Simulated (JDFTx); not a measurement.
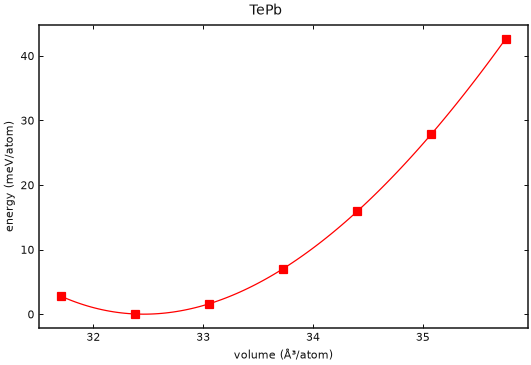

Calculation (JDFTx 1.7.0 (patched build)): plane-wave DFT, no spin polarisation; energies at scaled volumes of the given cell, shape and fractions fixed, counted from the fit's minimum, third-order Birch-Murnaghan fit. Level: LDA.

```tsv
setting	value
k mesh	7×7×7
occupations	Fermi–Dirac
smearing width	0.05 eV
potentials	PseudoDojo SR LDA 0.4.1 standard
wave cutoff	1088 eV
density cutoff	8708 eV
```

Cell as given: a = 4.569 Å, b = 4.569 Å, c = 4.569 Å, α = 60.00°, β = 60.00°, γ = 60.00°; 2 atoms.

**Figure.** Energy against volume for TePb, space group Fm-3m (No. 225).

A third-order Birch–Murnaghan fit gives V0 = 32.46 Å³/atom, B0 = 48.8 GPa and B′ = 4.5. The energy is 2.78 meV/atom at volume 31.71 Å³/atom and 42.57 meV/atom at 35.75 Å³/atom; the lowest computed point is at volume 32.38 Å³/atom (0.03 meV/atom).

Caveats: spin-orbit coupling left out, heavy elements.
